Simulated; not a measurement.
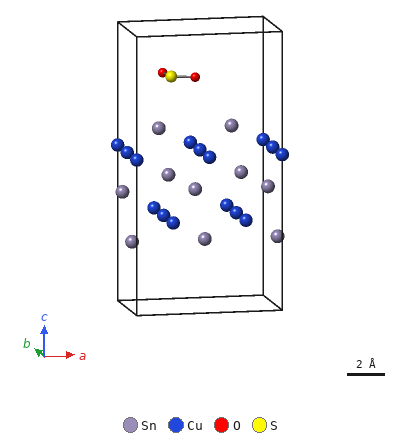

Figure 1. The input geometry (ball-and-stick view of the cell of the calculation, with the vacuum cut short, seen slightly off an axis). An atom can appear more than once, as a periodic image.

**Cu8Sn8SO2: geometry relaxation (part 1 of 3)**

The run: geometry relaxation of Cu8Sn8SO2 (slab, 19 atoms in the cell). Method and program: DFT PBE+D3(BJ), scalar-relativistic, plane waves, PAW, no spin polarisation.

The structure derives from an entry of the Crystallography Open Database. The input holds or restrains some coordinates. Forces given for the steps count only the free coordinates. It belongs to a series of runs on one base structure; here: 1 SO2 a cell, flat, over a bridge Sn-Sn site.

### Input file
```yaml
crystal:
  lattice:
    - [8.2577541742, 0.0, 0.0]
    - [0.0, 4.992018939, 0.0]
    - [0.0, 0.0, 23.9595207442]
  atoms:
    - { symbol: Sn, position: [0.5, 0.25, 0.3338964951] }
    - { symbol: Sn, position: [0.0, 0.25, 0.3338964951] }
    - { symbol: Cu, position: [0.25, 0.0, 0.3836430723] }
    - { symbol: Cu, position: [0.75, 0.0, 0.3836430723] }
    - { symbol: Cu, position: [0.25, 0.5, 0.3836430723] }
    - { symbol: Cu, position: [0.75, 0.5, 0.3836430723] }
    - { symbol: Sn, position: [0.5, 0.75, 0.4333896495] }
    - { symbol: Sn, position: [0.0, 0.75, 0.4333896495] }
    - { symbol: Sn, position: [0.75, 0.25, 0.4879315179] }
    - { symbol: Sn, position: [0.25, 0.25, 0.4879315179] }
    - { symbol: Cu, position: [0.5, 0.0007008099, 0.5345560882] }
    - { symbol: Cu, position: [0.0, 0.0007008099, 0.5345560882] }
    - { symbol: Cu, position: [0.5, 0.4992991901, 0.5345560882] }
    - { symbol: Cu, position: [0.0, 0.4992991901, 0.5345560882] }
    - { symbol: Sn, position: [0.75, 0.75, 0.5795191423] }
    - { symbol: Sn, position: [0.25, 0.75, 0.5795191423] }
    - { symbol: O, position: [0.5, 0.75, 0.6963829156] }
    - { symbol: S, position: [0.3484402001, 0.849049947, 0.6963829156] }
    - { symbol: O, position: [0.3245243856, 1.1156809273, 0.6963829156] }
basis:
  ecutwfc: 420
kpoints:
  mp_grid: { grid: [3, 4, 1] }
hamiltonian:
  xc: pbe
  dispersion: d3bj
scf:
  occupations: { method: gaussian, width: 0.1 }
output:
  forces: true
  eigenvalues: true
  write_density: true
  write_potential: true
  elf: true
  volumetric_format: npy
relax:
  adjacent_minimum: "off"
  f_tol: 0.04
  max_steps: 100
  constraints: [{ sites: [0, 1, 2, 3, 4, 5, 6, 7] }]
efield:
  axis: 3
  dipole_correction: true
  ramp_width: 0.04
```

Hardware: 4 threads of Intel Xeon (Granite Rapids), 32 GiB of memory available, shared host.

Launched with:
```bash
dft run input.yaml --threads 4 --pin off --max-ram 10240MiB --backend cpu --events-out ev --progress --plain --runs-dir out
```

### The program's output
```
Engine: dft, x86_64-unknown-linux-gnu
Pseudopotentials: kind: paw
Pseudopotential: Sn, paw, valence charge 14, recommended cutoff 420 eV (normal), Sn.paw
Pseudopotential: Cu, paw, valence charge 19, recommended cutoff 420 eV (normal), Cu.paw
Pseudopotential: O, paw, valence charge 6, recommended cutoff 420 eV (normal), O.paw
Pseudopotential: S, paw, valence charge 6, recommended cutoff 420 eV (normal), S.paw
Functional definition: PBE
  parameter kappa = 0.804
  parameter beta = 0.06672455060314922
  exchange = pbe_x(kappa = kappa, mu = beta*pi^2/3)
  correlation = pbe_c(beta = beta)
Crystal: 19 atoms, lattice volume = 987.680 Å³
Basis set: ecut = 420 eV, 19319 PW (Γ), exchange–correlation on 120×72×324 points (8 copies of the dense FFT grid, shifted against one another)
Bands: 170, of which v1, the nominal top of the filled ones, is band 141 counted from 1 (140 counted from 0)
Symmetry: 1 space group operations
Space group: P1 (ITA 1), of the structure as read, at distance tolerance 1.0e-4 Å
k-points: 7 of 12 (time reversal used)
Non-local potential: Sn, projectors of the file, l = 0: 2, l = 1: 2, l = 2: 2, l = 3: 2
Non-local potential: Cu, projectors of the file, l = 0: 3, l = 1: 2, l = 2: 3, l = 3: 1
Non-local potential: O, projectors of the file, l = 0: 2, l = 1: 2, l = 2: 1
Non-local potential: S, projectors of the file, l = 0: 2, l = 1: 2, l = 2: 2
PAW form: soft (Blöchl's): semilocal exchange-correlation on the pseudo side does not see the compensation charge
PAW one-centre angular grid: Sn, 590 points (default); XC on 64 Gauss nodes
PAW one-centre angular grid: Cu, 590 points (default); XC on 64 Gauss nodes
PAW one-centre angular grid: O, 110 points (default); XC on 64 Gauss nodes
PAW one-centre angular grid: S, 110 points (default); XC on 64 Gauss nodes
Initial density: superposition of atomic densities (neutral atoms: chi_scale 0, normalization atom), corrected by the library's trained network
Initial wavefunctions: pseudopotential atomic-orbital guess
Functional: x = pbe(κ = 0.804, μ = 0.2195149727645171), c = pbe(β = 0.06672455060314922)
SCF iter   1: F=—  HF=-103230.844811 eV  |F-HF|=—  |Δ(HF+E_count)|=         —  Δρ=3.06e-3  dr2=3.68e-1  ethr=1.77e-3  p=-0.217 e·Å  D=-3.98e-2 V/Å  ΔV_dip=0.95 eV  dr2_dipole=1.34e-1  V_vac-E_F(+/−)=5.09/4.13 eV  ⟨swp⟩=8.0  Hψ=5837  notcnv=0  defer=54
efield: sawtooth ramp at fractional position 0.9951 (placed from the atoms, in the widest stretch of the axis that holds none; the zero of the levels goes with the place), width 0.0400; the density the first Hamiltonian is built on has a dipole p = -0.217 e·Å; the dipole correction subtracts the counter field D = -3.98e-2 V/Å, which shifts the + side's vacuum level by +0.95 eV against the − side's; the planar-averaged density in the ramp window peaks in size at 1.5e-5 e/Å³
preconditioner: auto → LDOS  [metal: Δε(μ)=0.092 eV  Ē_g=14.270 eV  σ=0.100 eV  W_gap=0.41  n_scr=178 (ndim 8)  ℏωp=17.4 eV  f_vac=0.599  D(μ)=5.78/eV (n_scr^D=16)  β→1.0]
SCF iter   2: F=—  HF=-103230.805575 eV  |F-HF|=—  |Δ(HF+E_count)|=   3.92e-2  Δρ=2.28e-3  dr2=6.25e-2  ethr=1.30e-4  p=-0.145 e·Å  D=-2.66e-2 V/Å  ΔV_dip=0.64 eV  dr2_dipole=5.57e-3  V_vac-E_F(+/−)=4.82/4.19 eV  ⟨swp⟩=2.0  Hψ=2200  notcnv=0  defer=132
SCF iter   3: F=—  HF=-103230.802885 eV  |F-HF|=—  |Δ(HF+E_count)|=   2.69e-3  Δρ=1.42e-3  dr2=1.62e-2  ethr=2.22e-5  p=-0.145 e·Å  D=-2.65e-2 V/Å  ΔV_dip=0.63 eV  dr2_dipole=6.54e-4  V_vac-E_F(+/−)=4.82/4.18 eV  ⟨swp⟩=2.0  Hψ=1878  notcnv=0  defer=132
SCF iter   4: F=—  HF=-103230.800315 eV  |F-HF|=—  |Δ(HF+E_count)|=   2.57e-3  Δρ=5.63e-4  dr2=2.28e-3  ethr=5.73e-6  p=-0.144 e·Å  D=-2.63e-2 V/Å  ΔV_dip=0.63 eV  dr2_dipole=1.19e-4  V_vac-E_F(+/−)=4.81/4.18 eV  ⟨swp⟩=2.0  Hψ=1919  notcnv=0  defer=115
SCF iter   5: F=—  HF=-103230.799950 eV  |F-HF|=—  |Δ(HF+E_count)|=   3.66e-4  Δρ=9.51e-5  dr2=1.07e-4  ethr=8.09e-7  p=-0.143 e·Å  D=-2.62e-2 V/Å  ΔV_dip=0.63 eV  dr2_dipole=8.48e-6  V_vac-E_F(+/−)=4.81/4.18 eV  ⟨swp⟩=2.0  Hψ=1810  notcnv=0  defer=115
SCF iter   6: F=-103230.799996 eV  HF=-103230.800011 eV  |F-HF|=1.49e-5  |Δ(HF+E_count)|=   6.09e-5  Δρ=5.77e-5  dr2=3.11e-5  ethr=1.42e-8  p=-0.142 e·Å  D=-2.61e-2 V/Å  ΔV_dip=0.62 eV  dr2_dipole=9.86e-8  V_vac-E_F(+/−)=4.81/4.19 eV  ⟨swp⟩=27.6  Hψ=14084  notcnv=0
SCF 1 converged in 6 iterations: F = -103230.799996 eV  dr2 = 3.11e-5
  greatest PAW one-centre occupation: 1.000 electrons in one spin orbital (limit 2), on the Cu atom at site 3 (counted from 0), in its partial waves of l = 0
relax step   1: F+E_penalty+E_count = -103230.79999557 eV  Δ(F+E_penalty+E_count) = +0.000e0 eV  max|allowed force component| = 9.466e0 eV/Å  Δτ_max = 0.0000 Å  (6 SCF iters, dr2 threshold 4.00e-5 eV, accepted)
Initial density: handed on by an earlier stage of this run
Initial wavefunctions: those handed on with the density
iter 1 solved again at ethr=2.07e-4 eV; its pass at ethr=3.10e-3 eV (dr2=5.83e-1 eV) is discarded
SCF iter   1: F=—  HF=-103231.845893 eV  |F-HF|=—  |Δ(HF+E_count)|=         —  Δρ=9.24e-3  dr2=5.81e-1  ethr=2.07e-4  p=-0.142 e·Å  D=-2.61e-2 V/Å  ΔV_dip=0.62 eV  dr2_dipole=1.51e-3  V_vac-E_F(+/−)=4.80/4.18 eV  ⟨swp⟩=1.1  Hψ=4545  notcnv=0  defer=115
efield: sawtooth ramp at fractional position 0.9951 (handed on by an earlier solve), width 0.0400; the density the first Hamiltonian is built on has a dipole p = -0.142 e·Å; the dipole correction subtracts the counter field D = -2.61e-2 V/Å, which shifts the + side's vacuum level by +0.62 eV against the − side's; the planar-averaged density in the ramp window peaks in size at 3.4e-6 e/Å³
preconditioner: auto → LDOS  [metal: Δε(μ)=0.089 eV  Ē_g=14.177 eV  σ=0.100 eV  W_gap=0.41  n_scr=178 (ndim 8)  ℏωp=17.4 eV  f_vac=0.599  D(μ)=6.07/eV (n_scr^D=18)  β→1.0]
SCF iter   2: F=—  HF=-103231.744649 eV  |F-HF|=—  |Δ(HF+E_count)|=   1.01e-1  Δρ=4.92e-3  dr2=2.77e-1  ethr=2.06e-4  p=-0.333 e·Å  D=-6.10e-2 V/Å  ΔV_dip=1.46 eV  dr2_dipole=4.49e-3  V_vac-E_F(+/−)=5.65/4.18 eV  ⟨swp⟩=3.0  Hψ=2383  notcnv=0  defer=115
SCF iter   3: F=—  HF=-103231.639055 eV  |F-HF|=—  |Δ(HF+E_count)|=   1.06e-1  Δρ=1.11e-3  dr2=1.54e-2  ethr=9.84e-5  p=-0.253 e·Å  D=-4.64e-2 V/Å  ΔV_dip=1.11 eV  dr2_dipole=4.12e-4  V_vac-E_F(+/−)=5.29/4.18 eV  ⟨swp⟩=3.0  Hψ=2160  notcnv=0  defer=128
SCF iter   4: F=—  HF=-103231.636179 eV  |F-HF|=—  |Δ(HF+E_count)|=   2.88e-3  Δρ=4.87e-4  dr2=1.45e-3  ethr=5.44e-6  p=-0.255 e·Å  D=-4.67e-2 V/Å  ΔV_dip=1.12 eV  dr2_dipole=4.99e-5  V_vac-E_F(+/−)=5.30/4.18 eV  ⟨swp⟩=2.7  Hψ=1921  notcnv=0  defer=134
SCF iter   5: F=—  HF=-103231.636165 eV  |F-HF|=—  |Δ(HF+E_count)|=   1.41e-5  Δρ=3.47e-4  dr2=7.19e-4  ethr=5.13e-7  p=-0.255 e·Å  D=-4.67e-2 V/Å  ΔV_dip=1.12 eV  dr2_dipole=4.71e-6  V_vac-E_F(+/−)=5.30/4.18 eV  ⟨swp⟩=2.1  Hψ=2061  notcnv=0  defer=134
SCF iter   6: F=—  HF=-103231.636068 eV  |F-HF|=—  |Δ(HF+E_count)|=   9.62e-5  Δρ=1.34e-4  dr2=1.15e-4  ethr=2.55e-7  p=-0.255 e·Å  D=-4.67e-2 V/Å  ΔV_dip=1.12 eV  dr2_dipole=2.34e-6  V_vac-E_F(+/−)=5.30/4.18 eV  ⟨swp⟩=2.0  Hψ=1397  notcnv=0  defer=135
SCF iter   7: F=-103231.636049 eV  HF=-103231.636062 eV  |F-HF|=1.34e-5  |Δ(HF+E_count)|=   6.32e-6  Δρ=5.12e-5  dr2=1.63e-5  ethr=3.55e-8  p=-0.254 e·Å  D=-4.66e-2 V/Å  ΔV_dip=1.12 eV  dr2_dipole=3.41e-7  V_vac-E_F(+/−)=5.30/4.18 eV  ⟨swp⟩=25.3  Hψ=12837  notcnv=0
SCF 2 converged in 7 iterations: F = -103231.636049 eV  dr2 = 1.63e-5
  greatest PAW one-centre occupation: 1.000 electrons in one spin orbital (limit 2), on the Cu atom at site 4 (counted from 0), in its partial waves of l = 0
relax step   2: F+E_penalty+E_count = -103231.63604859 eV  Δ(F+E_penalty+E_count) = -8.361e-1 eV  max|allowed force component| = 3.265e0 eV/Å  Δτ_max = 0.1945 Å  (7 SCF iters, dr2 threshold 1.00e-4 eV, accepted)
[... from here on the SCF iterations and repeated set-up lines of each step are left out, up to the last step ...]
SCF 3 converged in 7 iterations: F = -103231.817129 eV  dr2 = 1.51e-5
relax step   3: F+E_penalty+E_count = -103231.81712925 eV  Δ(F+E_penalty+E_count) = -1.811e-1 eV  max|allowed force component| = 9.044e-1 eV/Å  Δτ_max = 0.1950 Å  (7 SCF iters, dr2 threshold 1.00e-4 eV, accepted)
SCF 4 converged in 6 iterations: F = -103231.783602 eV  dr2 = 1.82e-5
relax step   4: F+E_penalty+E_count = -103231.78360157 eV  Δ(F+E_penalty+E_count) = +3.353e-2 eV  max|allowed force component| = 1.292e0 eV/Å  Δτ_max = 0.1955 Å  (6 SCF iters, dr2 threshold 6.28e-5 eV, rejected (line search))
SCF 5 converged in 10 iterations: F = -103231.857156 eV  dr2 = 3.09e-8
relax step   5: F+E_penalty+E_count = -103231.85715612 eV  Δ(F+E_penalty+E_count) = -4.003e-2 eV  max|allowed force component| = 6.121e-1 eV/Å  Δτ_max = 0.0978 Å  (10 SCF iters, accepted)
SCF 6 converged in 6 iterations: F = -103231.895953 eV  dr2 = 1.60e-5
relax step   6: F+E_penalty+E_count = -103231.89595277 eV  Δ(F+E_penalty+E_count) = -3.880e-2 eV  max|allowed force component| = 3.517e-1 eV/Å  Δτ_max = 0.0956 Å  (6 SCF iters, dr2 threshold 2.87e-5 eV, accepted)
SCF 7 converged in 7 iterations: F = -103231.933137 eV  dr2 = 1.85e-5
relax step   7: F+E_penalty+E_count = -103231.93313656 eV  Δ(F+E_penalty+E_count) = -3.718e-2 eV  max|allowed force component| = 3.588e-1 eV/Å  Δτ_max = 0.1500 Å  (7 SCF iters, dr2 threshold 4.08e-5 eV, accepted)
SCF 8 converged in 8 iterations: F = -103231.983507 eV  dr2 = 4.51e-6
relax step   8: F+E_penalty+E_count = -103231.98350702 eV  Δ(F+E_penalty+E_count) = -5.037e-2 eV  max|allowed force component| = 4.546e-1 eV/Å  Δτ_max = 0.1941 Å  (8 SCF iters, dr2 threshold 4.25e-5 eV, accepted)
SCF 9 converged in 8 iterations: F = -103232.037880 eV  dr2 = 7.89e-6
relax step   9: F+E_penalty+E_count = -103232.03787970 eV  Δ(F+E_penalty+E_count) = -5.437e-2 eV  max|allowed force component| = 2.803e-1 eV/Å  Δτ_max = 0.1952 Å  (8 SCF iters, dr2 threshold 1.00e-4 eV, accepted)
SCF 10 converged in 8 iterations: F = -103232.085508 eV  dr2 = 6.74e-6
relax step  10: F+E_penalty+E_count = -103232.08550807 eV  Δ(F+E_penalty+E_count) = -4.763e-2 eV  max|allowed force component| = 2.550e-1 eV/Å  Δτ_max = 0.1934 Å  (8 SCF iters, dr2 threshold 2.99e-5 eV, accepted)
SCF 11 converged in 8 iterations: F = -103232.119486 eV  dr2 = 2.61e-6
relax step  11: F+E_penalty+E_count = -103232.11948575 eV  Δ(F+E_penalty+E_count) = -3.398e-2 eV  max|allowed force component| = 1.281e-1 eV/Å  Δτ_max = 0.1946 Å  (8 SCF iters, dr2 threshold 2.47e-5 eV, accepted)
SCF 12 converged in 10 iterations: F = -103232.141123 eV  dr2 = 7.58e-8
relax step  12: F+E_penalty+E_count = -103232.14112287 eV  Δ(F+E_penalty+E_count) = -2.164e-2 eV  max|allowed force component| = 2.190e-1 eV/Å  Δτ_max = 0.1934 Å  (10 SCF iters, dr2 threshold 4.14e-6 eV, accepted)
SCF 13 converged in 8 iterations: F = -103232.155215 eV  dr2 = 2.27e-6
relax step  13: F+E_penalty+E_count = -103232.15521550 eV  Δ(F+E_penalty+E_count) = -1.409e-2 eV  max|allowed force component| = 1.714e-1 eV/Å  Δτ_max = 0.1931 Å  (8 SCF iters, dr2 threshold 1.21e-5 eV, accepted)
SCF 14 converged in 8 iterations: F = -103232.164522 eV  dr2 = 1.89e-6
relax step  14: F+E_penalty+E_count = -103232.16452153 eV  Δ(F+E_penalty+E_count) = -9.306e-3 eV  max|allowed force component| = 2.445e-1 eV/Å  Δτ_max = 0.1941 Å  (8 SCF iters, dr2 threshold 1.80e-5 eV, accepted)
SCF 15 converged in 6 iterations: F = -103232.169029 eV  dr2 = 2.64e-5
relax step  15: F+E_penalty+E_count = -103232.16902899 eV  Δ(F+E_penalty+E_count) = -4.507e-3 eV  max|allowed force component| = 1.050e-1 eV/Å  Δτ_max = 0.1291 Å  (6 SCF iters, dr2 threshold 3.66e-5 eV, accepted)
SCF 16 converged in 10 iterations: F = -103232.171229 eV  dr2 = 1.24e-8
relax step  16: F+E_penalty+E_count = -103232.17122860 eV  Δ(F+E_penalty+E_count) = -2.200e-3 eV  max|allowed force component| = 1.000e-1 eV/Å  Δτ_max = 0.1108 Å  (10 SCF iters, dr2 threshold 2.04e-6 eV, accepted)
SCF 17 converged in 7 iterations: F = -103232.174679 eV  dr2 = 1.40e-6
relax step  17: F+E_penalty+E_count = -103232.17467882 eV  Δ(F+E_penalty+E_count) = -3.450e-3 eV  max|allowed force component| = 3.654e-2 eV/Å  Δτ_max = 0.0510 Å  (7 SCF iters, dr2 threshold 1.85e-6 eV, accepted)
SCF 18 converged in 3 iterations: F = -103232.174680 eV  dr2 = 9.23e-8
relax step  18: F+E_penalty+E_count = -103232.17468010 eV  Δ(F+E_penalty+E_count) = -1.275e-6 eV  max|allowed force component| = 3.654e-2 eV/Å  Δτ_max = 0.0000 Å  (3 SCF iters, accepted)
SCF 19 converged in 9 iterations: F = -103232.176535 eV  dr2 = 2.56e-8
relax step  19: F+E_penalty+E_count = -103232.17653495 eV  Δ(F+E_penalty+E_count) = -1.855e-3 eV  max|allowed force component| = 5.338e-2 eV/Å  Δτ_max = 0.0788 Å  (9 SCF iters, accepted)
SCF 20 converged in 6 iterations: F = -103232.176988 eV  dr2 = 2.29e-6
relax step  20: F+E_penalty+E_count = -103232.17698806 eV  Δ(F+E_penalty+E_count) = -4.531e-4 eV  max|allowed force component| = 6.577e-2 eV/Å  Δτ_max = 0.0387 Å  (6 SCF iters, dr2 threshold 2.85e-6 eV, accepted)
SCF 21 converged in 5 iterations: F = -103232.177115 eV  dr2 = 2.32e-6
relax step  21: F+E_penalty+E_count = -103232.17711502 eV  Δ(F+E_penalty+E_count) = -1.270e-4 eV  max|allowed force component| = 5.891e-2 eV/Å  Δτ_max = 0.0143 Å  (5 SCF iters, dr2 threshold 4.33e-6 eV, accepted)
SCF 22 converged in 5 iterations: F = -103232.177162 eV  dr2 = 2.56e-7
relax step  22: F+E_penalty+E_count = -103232.17716249 eV  Δ(F+E_penalty+E_count) = -4.747e-5 eV  max|allowed force component| = 3.490e-2 eV/Å  Δτ_max = 0.0066 Å  (5 SCF iters, dr2 threshold 2.78e-6 eV, accepted)
iter 1 solved again at ethr=9.14e-11 eV; its pass at ethr=3.10e-3 eV (dr2=2.58e-7 eV) is discarded
SCF iter   1: F=—  HF=-103232.177189 eV  |F-HF|=—  |Δ(HF+E_count)|=         —  Δρ=6.09e-6  dr2=2.56e-7  ethr=9.14e-11  p=-0.161 e·Å  D=-2.94e-2 V/Å  ΔV_dip=0.71 eV  dr2_dipole=8.78e-10  V_vac-E_F(+/−)=5.00/4.30 eV  ⟨swp⟩=1.0  Hψ=2800  notcnv=0
efield: sawtooth ramp at fractional position 0.9951 (handed on by an earlier solve), width 0.0400; the density the first Hamiltonian is built on has a dipole p = -0.161 e·Å; the dipole correction subtracts the counter field D = -2.94e-2 V/Å, which shifts the + side's vacuum level by +0.71 eV against the − side's; the planar-averaged density in the ramp window peaks in size at 4.0e-6 e/Å³
SCF iter   2: F=—  HF=-103232.177163 eV  |F-HF|=—  |Δ(HF+E_count)|=   2.61e-5  Δρ=1.28e-5  dr2=1.03e-6  ethr=9.07e-11  p=-0.161 e·Å  D=-2.95e-2 V/Å  ΔV_dip=0.71 eV  dr2_dipole=7.85e-10  V_vac-E_F(+/−)=5.00/4.30 eV  ⟨swp⟩=3.0  Hψ=2061  notcnv=0
SCF iter   3: F=-103232.177163 eV  HF=-103232.177163 eV  |F-HF|=3.56e-8  |Δ(HF+E_count)|=   2.54e-8  Δρ=3.15e-6  dr2=6.09e-8  ethr=3.55e-11  p=-0.161 e·Å  D=-2.94e-2 V/Å  ΔV_dip=0.71 eV  dr2_dipole=2.48e-10  V_vac-E_F(+/−)=5.00/4.30 eV  ⟨swp⟩=13.3  Hψ=9320  notcnv=0
SCF 23 converged in 3 iterations: F = -103232.177163 eV  dr2 = 6.09e-8
relax step  23: F+E_penalty+E_count = -103232.17716263 eV  Δ(F+E_penalty+E_count) = -1.444e-7 eV  max|allowed force component| = 3.476e-2 eV/Å  Δτ_max = 0.0000 Å  (3 SCF iters, accepted)
```

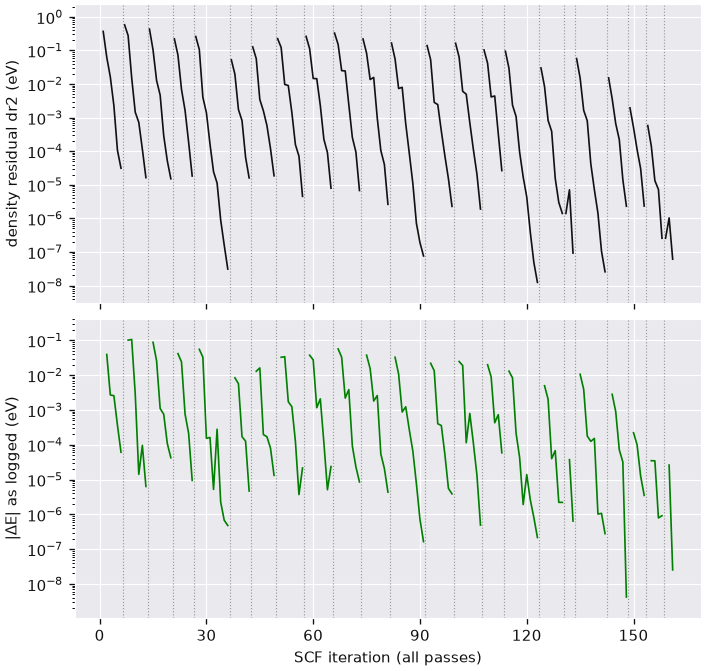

Figure 2. Convergence of the self-consistent field: density residual dr2 and size of the energy change against the SCF iteration. The dotted lines part the SCF passes of the relaxation: geometry steps, rejected trials and re-solves on a re-selected basis. The 23 passes take 3 to 10 iterations each, 161 in all.

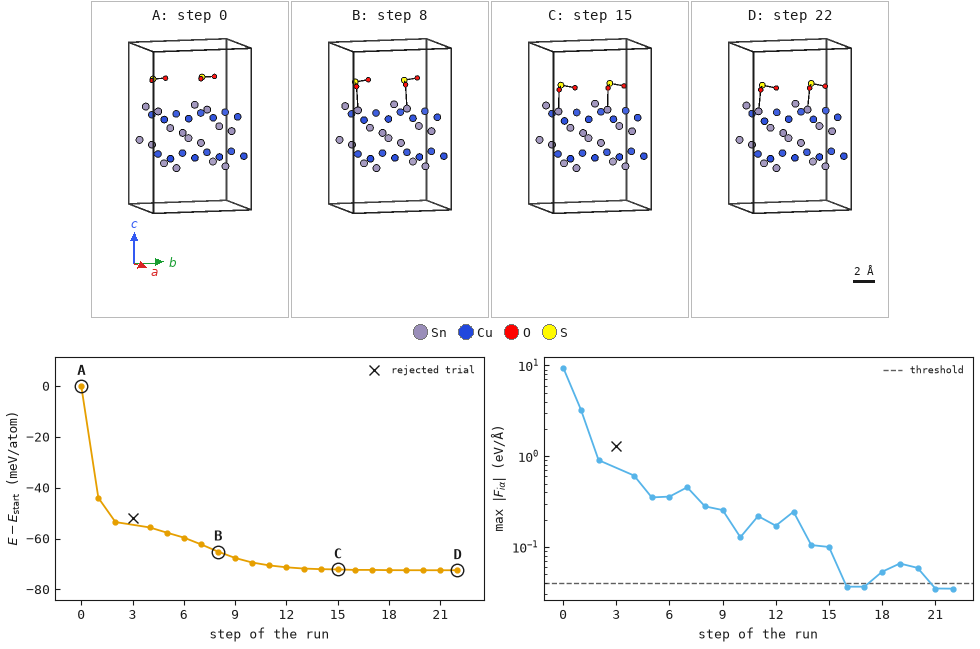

Figure 3. Frames of the restrained relaxation (ball-and-stick view of the 1 × 2 repeat of the cell, with the vacuum cut short (origin shifted), seen slightly off an axis) above the curves, on which the letters mark them (the first geometry is step 0 here and step 1 in the log).

Time and hardware: the PBE+D3(BJ) relaxation behind this (19 atoms in its input) took 8.9 min of wall time on 4 threads of Intel Xeon 6975P-C (Granite Rapids). The machine was shared, so the time is rough. The program was a development build.
